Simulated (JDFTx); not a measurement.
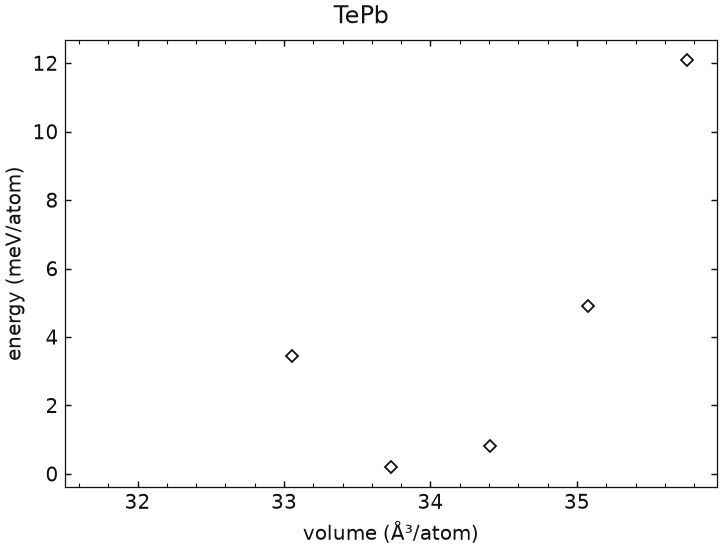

The plot gives the computed energy against volume for TePb, space group Fm-3m (No. 225).

Cell as given: a = 4.569 Å, b = 4.569 Å, c = 4.569 Å, α = 60.00°, β = 60.00°, γ = 60.00°; 2 atoms.

Calculation (JDFTx 1.7.0 (patched build)): plane-wave DFT, no spin polarisation; energies at scaled volumes of the given cell, shape and fractions fixed, counted from the fit's minimum, third-order Birch-Murnaghan fit. Level: r2SCAN.

k mesh 5×5×5; occupations Fermi–Dirac; smearing width 0.05 eV; potentials SG15 PBE 1.2; wave cutoff 1088 eV; density cutoff 8708 eV.

The points at volume 31.71 Å³/atom and 32.38 Å³/atom are left out of the plot. What values does the calculation give there?

| volume (Å³/atom) | energy (meV/atom) |
| --- | --- |
| 31.71 | 23.43 |
| 32.38 | 11.02 |

Keep in mind: coarse mesh; metagga forces on grid; spin-orbit coupling left out, heavy elements.
